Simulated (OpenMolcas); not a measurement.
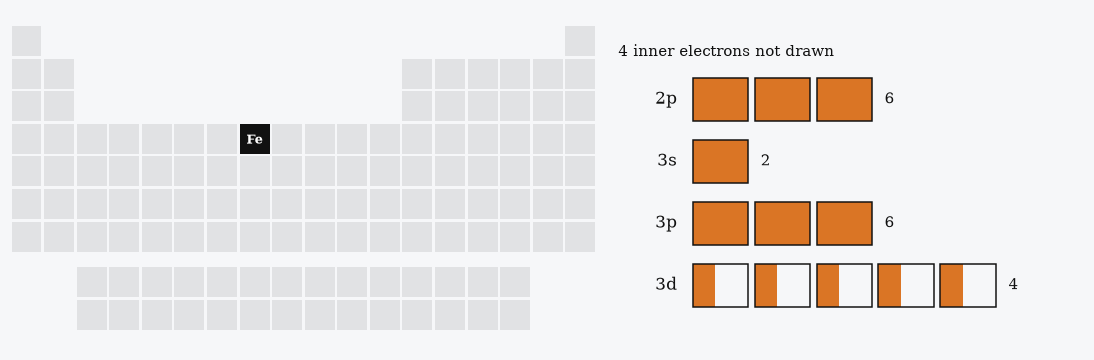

Left, the place of iron in the periodic table; right, the outer shells of the leading configuration of the lowest level: a box for each of the 2l + 1 orbitals, shaded by the share of the shell that is filled, with the electron count at the right.

**Fe⁴⁺: multiconfigurational calculation (part 1 of 2)**

Fe⁴⁺, among 5 point charges of −2 e at 2.07 Å, square pyramid (C4v), axial distortion 1.12, whose field is part of the energies. Computed at this level: state-averaged CASSCF, active space 4 electrons in the shell 3d, basis ANO-RCC-VTZP, DKH2 scalar Hamiltonian, spin-orbit coupling by RASSI with atomic mean-field integrals (OpenMolcas).

**The input**
```
&GATEWAY
Coord
1

Fe 0.0 0.0 0.0
Basis=ANO-RCC-VTZP
Group=NoSym
NoMove
AngMom=0.0 0.0 0.0
AMFI
XField
5 Angstrom 0
2.070000 0.000000 0.000000 -2.000000
0.000000 2.070000 0.000000 -2.000000
-2.070000 0.000000 0.000000 -2.000000
0.000000 -2.070000 0.000000 -2.000000
0.000000 0.000000 2.318400 -2.000000
&SEWARD
&RASSCF
FileOrb=start.orb
Symmetry=1
Spin=5
nActEl=4 0 0
Inactive=9
Ras2=5
CIRoot=5 5 1
SDav=5
CIMx=300
Iter=120 100
PrWF=0.3
OrbListing=Nothing
MaxOrb=0
>>> COPY $Project.JobIph JOB001
&RASSCF
FileOrb=start.orb
Symmetry=1
Spin=3
nActEl=4 0 0
Inactive=9
Ras2=5
CIRoot=45 45 1
SDav=45
CIMx=300
Iter=120 100
PrWF=0.3
OrbListing=Nothing
MaxOrb=0
>>> COPY $Project.JobIph JOB002
&RASSCF
FileOrb=start.orb
Symmetry=1
Spin=1
nActEl=4 0 0
Inactive=9
Ras2=5
CIRoot=50 50 1
SDav=50
CIMx=300
Iter=120 100
PrWF=0.3
OrbListing=Nothing
MaxOrb=0
>>> COPY $Project.JobIph JOB003
&RASSI
NrOfJobIphs=3 5 45 50
1 2 3 4 5
1 2 3 4 5 6 7 8 9 10 11 12 13 14 15 16 17 18 19 20 21 22 23 24 25 26 27
28 29 30 31 32 33 34 35 36 37 38 39 40 41 42 43 44 45
1 2 3 4 5 6 7 8 9 10 11 12 13 14 15 16 17 18 19 20 21 22 23 24 25 26 27
28 29 30 31 32 33 34 35 36 37 38 39 40 41 42 43 44 45 46 47 48 49 50
IphNames
JOB001
JOB002
JOB003
EJob
SpinOrbit
DIPRint=1.0
SOCoupling=1000.0
Subsets=2
Property=9
'ANGMOM' 1 'ANGMOM' 2 'ANGMOM' 3 'MLTPL  1' 1 'MLTPL  1' 2 'MLTPL  1' 3
'AMFI' 1 'AMFI' 2 'AMFI' 3
SOProperty=3
'ANGMOM' 1 'ANGMOM' 2 'ANGMOM' 3
```

The file start.orb holds starting orbitals from an earlier step. A driver script formed the levels outside the program, from RASSI's spin-orbit matrix and the active-space energies, averaged over the components of each term or state.

Hardware: 1 thread of Arm Neoverse V2, 24 GiB of memory available, shared host.

Command:
```bash
OMP_NUM_THREADS=1 MOLCAS_MEM=1689 MOLCAS_PROJECT=a pymolcas a.inp > a.log  # once for each step of the input, in one work folder
```

**Output (extracts)**
```
--- SEWARD ---
Basis set label: FE.ANO-RCC...6S5P3D2F1G.

      Electronic valence basis set:
      ------------------
      Associated Effective Charge  26.000000 au
      Associated Actual Charge     26.000000 au
      Nuclear Model: Point charge

      Shell  nPrim  nBasis  Cartesian Spherical Contaminant
         s      21       6        X
         p      15       5        X
         d      10       3                 X
         f       6       2                 X
         g       4       1                 X
                  Relativistic Douglas-Kroll-Hess integrals:
                    - DKH order of Hamiltonian: 2
                    - DKH order of Properties : 0
                  Atomic mean-field integrals
--- RASSCF ---
Wave function specifications:
      -----------------------------

      Number of closed shell electrons          18
      Number of electrons in active shells       4
      Max number of holes in RAS1 space          0
      Max nr of electrons in RAS3 space          0
      Number of inactive orbitals                9
      Number of active orbitals                  5
      Number of secondary orbitals              45
      Spin quantum number                      2.0
      State symmetry                             1
Orbital specifications:
      -----------------------

      Symmetry species                           1
                                                 a
      Frozen orbitals                            0
      Inactive orbitals                          9
      Active orbitals                            5
      RAS1 orbitals                              0
      RAS2 orbitals                              5
      RAS3 orbitals                              0
      Secondary orbitals                        45
      Deleted orbitals                           0
      Number of basis functions                 59
      Number of CSFs                             5
      Number of root(s) required                 5
      Iter CI   SX   CI       RASSCF       Energy    max ROT     max BLB   max BLB  Level Ln srch  Step   QN
          iter iter root      energy       change     param      element    value   shift minimum  type update
 Nr of preliminary CI iterations:   1
      Total energies have been shifted. Add                -1000.00 au
        1   1   11    0  -276.91466803    0.00E+00   2.34E-01*   7  21 1 -6.59E-01*  0.00   0.00    SX    NO
        2   1   13    0  -277.48112578   -5.66E-01*  3.81E-02    9  23 1  2.69E-01*  0.22   0.00    SX    NO
        3   1   12    0  -277.51086493   -2.97E-02* -1.49E-02    7  21 1 -5.99E-02*  0.10   0.00    SX    NO
        4   1   11    0  -277.51397375   -3.11E-03* -6.65E-03    9  23 1  3.23E-02*  0.15   0.00    SX    NO
        5   1   11    0  -277.51454070   -5.67E-04* -2.15E-03    7  21 1 -1.25E-02*  0.13   0.71    QN   YES
        6   1    8    0  -277.51466013   -1.19E-04*  6.47E-05    9  12 1  1.07E-04*  0.13   1.01    QN   YES
        7   1    7    0  -277.51466016   -2.90E-08* -2.36E-05    9  23 1  2.50E-05   0.13   0.90    QN   YES
        8   1    5    0  -277.51466016   -2.09E-09  -1.28E-05   12  17 1  5.56E-06   0.13   0.95    QN   YES
      Convergence after  8 iterations
        9   1    5    0  -277.51466016   -6.07E-11  -1.28E-05   12  17 1 -3.58E-06   0.13   0.95    QN   YES
      Natural orbitals and occupation numbers for root  1
      sym 1:   1.000000   1.000000   1.000000   0.000000   1.000000
      Natural orbitals and occupation numbers for root  2
      sym 1:   0.000000   1.000000   1.000000   1.000000   1.000000
      Natural orbitals and occupation numbers for root  3
      sym 1:   1.000000  -0.000000   1.000000   1.000000   1.000000
::    RASSCF root number  1 Total energy:  -1277.53132741
::    RASSCF root number  2 Total energy:  -1277.52337191
::    RASSCF root number  3 Total energy:  -1277.50690935
::    RASSCF root number  4 Total energy:  -1277.50690935
::    RASSCF root number  5 Total energy:  -1277.50478280
--- RASSCF ---
Wave function specifications:
      -----------------------------

      Number of closed shell electrons          18
      Number of electrons in active shells       4
      Max number of holes in RAS1 space          0
      Max nr of electrons in RAS3 space          0
      Number of inactive orbitals                9
      Number of active orbitals                  5
      Number of secondary orbitals              45
      Spin quantum number                      1.0
      State symmetry                             1
Orbital specifications:
      -----------------------

      Symmetry species                           1
                                                 a
      Frozen orbitals                            0
      Inactive orbitals                          9
      Active orbitals                            5
      RAS1 orbitals                              0
      RAS2 orbitals                              5
      RAS3 orbitals                              0
      Secondary orbitals                        45
      Deleted orbitals                           0
      Number of basis functions                 59
      Number of CSFs                            45
      Number of root(s) required                45
      Iter CI   SX   CI       RASSCF       Energy    max ROT     max BLB   max BLB  Level Ln srch  Step   QN
          iter iter root      energy       change     param      element    value   shift minimum  type update
 Nr of preliminary CI iterations:   1
      Total energies have been shifted. Add                -1000.00 au
        1   1   12    0  -277.32798592    0.00E+00  -1.18E-02   12  29 1 -1.70E-02*  0.12   0.00    SX    NO
        2   1   11    0  -277.32898757   -1.00E-03* -2.99E-03    7  23 1 -1.60E-02*  0.10   0.00    SX    NO
        3   1   10    0  -277.32908697   -9.94E-05* -1.56E-03    9  22 1  4.62E-03*  0.11   0.00    SX    NO
        4   1    9    0  -277.32910460   -1.76E-05* -6.41E-04    7  23 1 -2.45E-03*  0.10   0.00    SX    NO
        5   1    9    0  -277.32910801   -3.41E-06* -2.02E-04    7  23 1  1.03E-03*  0.11   0.69    QN   YES
        6   1    6    0  -277.32910885   -8.43E-07* -1.70E-05   12  17 1  5.30E-06   0.11   1.00    QN   YES
        7   1    5    0  -277.32910885   -5.62E-11  -8.49E-06   12  17 1 -5.23E-06   0.11   0.60    QN   YES
      Convergence after  7 iterations
        8   1    5    0  -277.32910885   -5.84E-11  -8.49E-06    7  23 1 -2.45E-07   0.11   0.60    QN   YES
      Natural orbitals and occupation numbers for root  1
      sym 1:   0.118655   0.951478   0.935918   0.951478   1.042470
      Natural orbitals and occupation numbers for root  2
      sym 1:   0.131229   1.089928   0.794433   0.969688   1.014721
      Natural orbitals and occupation numbers for root  3
      sym 1:   0.131229   0.969688   0.794433   1.089928   1.014721
::    RASSCF root number  1 Total energy:  -1277.40370633
::    RASSCF root number  2 Total energy:  -1277.40329858
::    RASSCF root number  3 Total energy:  -1277.40329858
::    RASSCF root number  4 Total energy:  -1277.40204236
::    RASSCF root number  5 Total energy:  -1277.39701134
::    RASSCF root number  6 Total energy:  -1277.39667218
::    RASSCF root number  7 Total energy:  -1277.39667218
::    RASSCF root number  8 Total energy:  -1277.39644039
::    RASSCF root number  9 Total energy:  -1277.39446282
::    RASSCF root number 10 Total energy:  -1277.38676397
::    RASSCF root number 11 Total energy:  -1277.38676397
::    RASSCF root number 12 Total energy:  -1277.38380752
::    RASSCF root number 13 Total energy:  -1277.38375164
::    RASSCF root number 14 Total energy:  -1277.38375164
::    RASSCF root number 15 Total energy:  -1277.37938987
::    RASSCF root number 16 Total energy:  -1277.37847604
::    RASSCF root number 17 Total energy:  -1277.37842465
::    RASSCF root number 18 Total energy:  -1277.37842465
::    RASSCF root number 19 Total energy:  -1277.37188939
::    RASSCF root number 20 Total energy:  -1277.36924427
::    RASSCF root number 21 Total energy:  -1277.36924427
::    RASSCF root number 22 Total energy:  -1277.36504122
::    RASSCF root number 23 Total energy:  -1277.36367462
::    RASSCF root number 24 Total energy:  -1277.36367462
::    RASSCF root number 25 Total energy:  -1277.36254020
::    RASSCF root number 26 Total energy:  -1277.36068731
::    RASSCF root number 27 Total energy:  -1277.35899960
::    RASSCF root number 28 Total energy:  -1277.35711134
::    RASSCF root number 29 Total energy:  -1277.35486402
::    RASSCF root number 30 Total energy:  -1277.35486402
--- RASSCF ---
Wave function specifications:
      -----------------------------

      Number of closed shell electrons          18
      Number of electrons in active shells       4
      Max number of holes in RAS1 space          0
      Max nr of electrons in RAS3 space          0
      Number of inactive orbitals                9
      Number of active orbitals                  5
      Number of secondary orbitals              45
      Spin quantum number                      0.0
      State symmetry                             1
Orbital specifications:
      -----------------------

      Symmetry species                           1
                                                 a
      Frozen orbitals                            0
      Inactive orbitals                          9
      Active orbitals                            5
      RAS1 orbitals                              0
      RAS2 orbitals                              5
      RAS3 orbitals                              0
      Secondary orbitals                        45
      Deleted orbitals                           0
      Number of basis functions                 59
      Number of CSFs                            50
      Number of root(s) required                50
      Iter CI   SX   CI       RASSCF       Energy    max ROT     max BLB   max BLB  Level Ln srch  Step   QN
          iter iter root      energy       change     param      element    value   shift minimum  type update
 Nr of preliminary CI iterations:   1
      Total energies have been shifted. Add                -1000.00 au
        1   1   11    0  -277.23689282    0.00E+00  -5.42E-03   10  31 1 -8.13E-03*  0.10   0.00    SX    NO
        2   1   10    0  -277.23713996   -2.47E-04* -1.34E-03    7  23 1 -8.05E-03*  0.09   0.00    SX    NO
        3   1    9    0  -277.23716542   -2.55E-05* -6.83E-04    7  23 1  2.42E-03*  0.10   0.00    SX    NO
        4   1    9    0  -277.23717011   -4.69E-06* -2.82E-04    7  23 1 -1.29E-03*  0.10   0.00    SX    NO
        5   1    8    0  -277.23717106   -9.43E-07* -8.89E-05    7  23 1  5.52E-04*  0.10   0.69    QN   YES
        6   1    4    0  -277.23717130   -2.43E-07* -4.76E-06    7  23 1 -2.70E-06   0.10   1.00    QN   YES
        7   1    4    0  -277.23717130   -1.52E-11  -2.26E-06   12  17 1 -1.32E-06   0.10   0.74    QN   YES
      Convergence after  7 iterations
        8   1    4    0  -277.23717130   -3.41E-12  -2.26E-06    9  11 1  6.60E-08   0.10   0.74    QN   YES
      Natural orbitals and occupation numbers for root  1
      sym 1:   0.196935   0.769856   1.171574   1.171574   0.690061
      Natural orbitals and occupation numbers for root  2
      sym 1:   0.040960   0.904624   1.107930   1.059402   0.887083
      Natural orbitals and occupation numbers for root  3
      sym 1:   0.040960   0.887083   1.059402   1.107930   0.904624
::    RASSCF root number  1 Total energy:  -1277.34641893
::    RASSCF root number  2 Total energy:  -1277.34589039
::    RASSCF root number  3 Total energy:  -1277.34589039
::    RASSCF root number  4 Total energy:  -1277.34521908
::    RASSCF root number  5 Total energy:  -1277.33730474
::    RASSCF root number  6 Total energy:  -1277.33662021
::    RASSCF root number  7 Total energy:  -1277.33662021
::    RASSCF root number  8 Total energy:  -1277.33438501
::    RASSCF root number  9 Total energy:  -1277.33379368
::    RASSCF root number 10 Total energy:  -1277.32889190
::    RASSCF root number 11 Total energy:  -1277.32874854
::    RASSCF root number 12 Total energy:  -1277.32874854
::    RASSCF root number 13 Total energy:  -1277.32667435
::    RASSCF root number 14 Total energy:  -1277.32516872
::    RASSCF root number 15 Total energy:  -1277.32516872
::    RASSCF root number 16 Total energy:  -1277.32456127
::    RASSCF root number 17 Total energy:  -1277.32276609
::    RASSCF root number 18 Total energy:  -1277.32231584
::    RASSCF root number 19 Total energy:  -1277.31835982
::    RASSCF root number 20 Total energy:  -1277.31747546
::    RASSCF root number 21 Total energy:  -1277.31689493
::    RASSCF root number 22 Total energy:  -1277.31689493
::    RASSCF root number 23 Total energy:  -1277.29597184
::    RASSCF root number 24 Total energy:  -1277.27900379
::    RASSCF root number 25 Total energy:  -1277.27881720
::    RASSCF root number 26 Total energy:  -1277.27881720
::    RASSCF root number 27 Total energy:  -1277.27737354
::    RASSCF root number 28 Total energy:  -1277.27249182
::    RASSCF root number 29 Total energy:  -1277.25120011
::    RASSCF root number 30 Total energy:  -1277.24711017
```

(Continued in part 2.) Outcome of the run: converged.

Run time: the OpenMolcas run behind this took 23 s of wall time on one thread of Arm Neoverse V2. The machine was shared with other jobs, which can slow a run.
